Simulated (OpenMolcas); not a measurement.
**Run report: V⁴⁺, multiconfigurational calculation**

V⁴⁺, among 8 point charges of −1.28 e at 1.76 Å, cube (Oh), whose field is part of the energies. Computed at this level: state-averaged CASSCF, active space 1 electron in the shell 3d, basis ANO-RCC-VDZP, DKH2 scalar Hamiltonian, spin-orbit coupling by RASSI with atomic mean-field integrals (OpenMolcas).

**The input**
```
&GATEWAY
Coord
1

V 0.0 0.0 0.0
Basis=ANO-RCC-VDZP
Group=XYZ
NoMove
AngMom=0.0 0.0 0.0
AMFI
XField
4 Angstrom 0
1.016136 1.016136 1.016136 -1.280000
1.016136 1.016136 -1.016136 -1.280000
1.016136 -1.016136 1.016136 -1.280000
1.016136 -1.016136 -1.016136 -1.280000
&SEWARD
&RASSCF
FileOrb=start.orb
Symmetry=1
Spin=2
nActEl=1 0 0
Inactive=3 6
Ras2=5 0
CIRoot=5 5 1
SDav=5
CIMx=300
Iter=120 100
PrWF=0.3
OrbListing=Nothing
MaxOrb=0
>>> COPY $Project.JobIph JOB001
&RASSI
NrOfJobIphs=1 5
1 2 3 4 5
IphNames
JOB001
EJob
SpinOrbit
DIPRint=1.0
SOCoupling=1000.0
Subsets=2
Property=9
'ANGMOM' 1 'ANGMOM' 2 'ANGMOM' 3 'MLTPL  1' 1 'MLTPL  1' 2 'MLTPL  1' 3
'AMFI' 1 'AMFI' 2 'AMFI' 3
SOProperty=3
'ANGMOM' 1 'ANGMOM' 2 'ANGMOM' 3
```

The file start.orb holds starting orbitals from an earlier step. A driver script formed the levels outside the program, from RASSI's spin-orbit matrix and the active-space energies, averaged over the components of each term or state.

Hardware: 1 thread of Arm Neoverse V2, 24 GiB of memory available, shared host.

Run as:
```bash
OMP_NUM_THREADS=1 MOLCAS_MEM=1689 MOLCAS_PROJECT=a pymolcas a.inp > a.log  # once for each step of the input, in one work folder
```

**The program's output (extracts)**
```
--- SEWARD ---
Basis set label: V.ANO-RCC...5S4P2D1F.

      Electronic valence basis set:
      ------------------
      Associated Effective Charge  23.000000 au
      Associated Actual Charge     23.000000 au
      Nuclear Model: Point charge

      Shell  nPrim  nBasis  Cartesian Spherical Contaminant
         s      21       5        X
         p      15       4        X
         d      10       2                 X
         f       6       1                 X
                  Relativistic Douglas-Kroll-Hess integrals:
                    - DKH order of Hamiltonian: 2
                    - DKH order of Properties : 0
                  Atomic mean-field integrals
--- RASSCF ---
Wave function specifications:
      -----------------------------

      Number of closed shell electrons          18
      Number of electrons in active shells       1
      Max number of holes in RAS1 space          0
      Max nr of electrons in RAS3 space          0
      Number of inactive orbitals                9
      Number of active orbitals                  5
      Number of secondary orbitals              20
      Spin quantum number                      0.5
      State symmetry                             1
Orbital specifications:
      -----------------------

      Symmetry species                           1   2
                                                ag  au
      Frozen orbitals                            0   0
      Inactive orbitals                          3   6
      Active orbitals                            5   0
      RAS1 orbitals                              0   0
      RAS2 orbitals                              5   0
      RAS3 orbitals                              0   0
      Secondary orbitals                         7  13
      Deleted orbitals                           0   0
      Number of basis functions                 15  19
      Number of CSFs                             5
      Number of root(s) required                 5
      Iter CI   SX   CI       RASSCF       Energy    max ROT     max BLB   max BLB  Level Ln srch  Step   QN
          iter iter root      energy       change     param      element    value   shift minimum  type update
 Nr of preliminary CI iterations:   1
        1   1    6    0  -956.74225492    0.00E+00  -2.47E-01*   6  12 2 -5.31E-01*  0.60   0.00    SX    NO
        2   1    5    0  -956.99595911   -2.54E-01* -5.98E-02    3  12 2 -4.46E-02*  0.72   0.00    SX    NO
        3   1    5    0  -957.00347919   -7.52E-03* -1.56E-02    4  10 2  1.33E-02*  0.74   0.00    SX    NO
        4   1    4    0  -957.00407234   -5.93E-04* -4.85E-03    4  10 2  4.81E-03*  0.74   0.00    SX    NO
        5   1    4    0  -957.00412656   -5.42E-05*  2.09E-03    6  12 2  1.52E-03*  0.75   1.43    LS   YES
        6   1    4    0  -957.00413204   -5.47E-06*  1.41E-04    1  10 2  1.61E-04*  0.75   1.01    QN   YES
        7   1    3    0  -957.00413207   -3.09E-08* -5.10E-05    3   9 1 -2.50E-05   0.75   1.30    QN   YES
        8   1    3    0  -957.00413207   -2.07E-09   2.21E-06    1  10 2 -4.28E-06   0.75   1.02    QN   YES
      Convergence after  8 iterations
        9   1    3    0  -957.00413207   -9.55E-12   2.21E-06    3  12 2 -6.26E-07   0.75   1.02    QN   YES
      Natural orbitals and occupation numbers for root  1
      sym 1:  -0.000000   0.000000   0.000000   0.000000   1.000000
      Natural orbitals and occupation numbers for root  2
      sym 1:   1.000000   0.000000   0.000000   0.000000   0.000000
      Natural orbitals and occupation numbers for root  3
      sym 1:   1.000000   0.000000   0.000000   0.000000  -0.000000
::    RASSCF root number  1 Total energy:   -957.01585232
::    RASSCF root number  2 Total energy:   -957.01585232
::    RASSCF root number  3 Total energy:   -956.99631857
::    RASSCF root number  4 Total energy:   -956.99631857
::    RASSCF root number  5 Total energy:   -956.99631857
--- RASSI ---
SPIN-FREE ENERGIES:
  (Shifted by EMIN (a.u.) =       -957.0158523231)

 SF State       Relative EMIN(au)   Rel lowest level(eV)    D:o, cm**(-1)      L_eff

     1             0.0000000000        0.0000000000              0.0000         2.0
     2             0.0000000000        0.0000000000              0.0000         2.0
     3             0.0195337564        0.5315405901           4287.1640         2.0
     4             0.0195337564        0.5315405901           4287.1640         2.0
     5             0.0195337564        0.5315405901           4287.1640         2.0
     Dipole printing threshold changed to   1.00000000E+00
Eigenvalues of complex Hamiltonian:
   -----------------------------------
  (Shifted by EMIN (a.u.) =       -957.0158523231)

 SO State       Relative EMIN(au)   Rel lowest level(eV)    D:o, cm**(-1)     J-value

     1            -0.0000928179        0.0000000000              0.0000         1.3
     2            -0.0000928179        0.0000000000              0.0000         1.9
     3            -0.0000928179        0.0000000000              0.0000         1.9
     4            -0.0000928179        0.0000000000              0.0000         1.3
     5             0.0190749248        0.5215808515           4206.8333         1.8
     6             0.0190749248        0.5215808515           4206.8333         1.8
     7             0.0190749248        0.5215808515           4206.8333         1.3
     8             0.0190749248        0.5215808515           4206.8333         1.3
     9             0.0206370554        0.5640885890           4549.6813         2.0
    10             0.0206370554        0.5640885890           4549.6813         2.0
Weights of the five most important spin-orbit-free states for each spin-orbit state.

 SO State  Total energy (au)           Spin-free states, spin, and weights
 -------------------------------------------------------------------------------------------------------
    1        -0.000093       1 0.5  0.9048    2 0.5  0.0904    3 0.5  0.0029    4 0.5  0.0016    5 0.5  0.0003
    2        -0.000093       2 0.5  0.8956    1 0.5  0.0996    5 0.5  0.0031    4 0.5  0.0013    3 0.5  0.0005
    3        -0.000093       2 0.5  0.9124    1 0.5  0.0827    5 0.5  0.0029    4 0.5  0.0016    3 0.5  0.0003
    4        -0.000093       1 0.5  0.9032    2 0.5  0.0919    3 0.5  0.0028    4 0.5  0.0019    5 0.5  0.0001
    5         0.019075       5 0.5  0.6634    3 0.5  0.1661    4 0.5  0.1657    2 0.5  0.0040    1 0.5  0.0008
    6         0.019075       5 0.5  0.6634    3 0.5  0.1660    4 0.5  0.1658    2 0.5  0.0040    1 0.5  0.0008
    7         0.019075       4 0.5  0.4977    3 0.5  0.4975    1 0.5  0.0040    2 0.5  0.0008    5 0.5  0.0000
    8         0.019075       4 0.5  0.4978    3 0.5  0.4974    1 0.5  0.0040    2 0.5  0.0008    5 0.5  0.0000
    9         0.020637       3 0.5  0.3333    4 0.5  0.3333    5 0.5  0.3333    2 0.5  0.0000    1 0.5  0.0000
   10         0.020637       4 0.5  0.3333    5 0.5  0.3333    3 0.5  0.3333    2 0.5  0.0000    1 0.5  0.0000
 -------------------------------------------------------------------------------------------------------
```

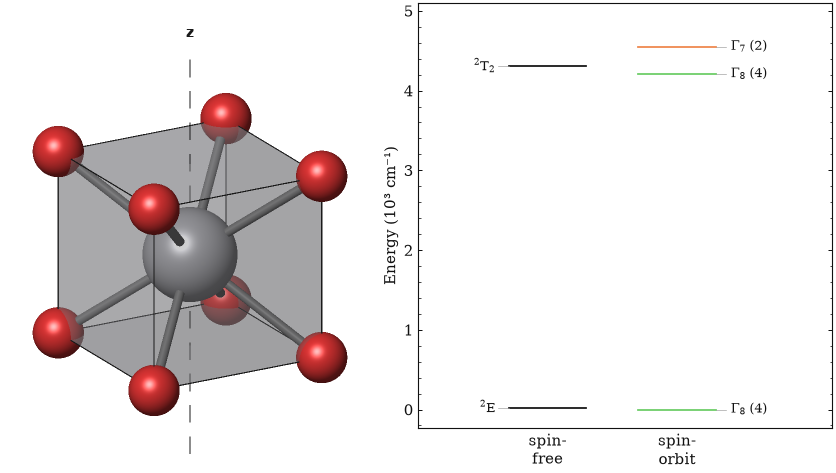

Figure 1. V⁴⁺ (3d) among 8 point charges of −1.28 e at 1.76 Å, arranged as: cube (Oh), with its levels. Labels give the representation in O, Td, D4 or D3 as the site allows (double group for half-integer spin) where it could be assigned and, in brackets, the degeneracy; spin-free states, where drawn, share the zero of the spin-orbit levels. The ground level is Γ₈, 4-fold degenerate, 100 % from states of spin multiplicity 2. The next level lies at 4,210 cm⁻¹ (Γ₈). The lowest spin-free state is ²E, from the free-ion D term; of the same spin there follows at 4,290 cm⁻¹ (²T₂) above it. A ligand-field fit to the spin-free states gives |10Dq| = 4,290 cm⁻¹.

**Summary**

| quantity | value |
| --- | --- |
| outcome | converged |
| energy of the lowest spin-free term | −957.01585 hartree |
| energy of the lowest spin-orbit level | −957.01595 hartree |
| largest spread among components of a term | 0.0 cm⁻¹ |
| wall time | 1.5 s |

**Remarks**

To bear in mind: orbital doublet at a regular site, Jahn-Teller distortion not allowed for; point charges lack covalency, field too small at true ligand charges.
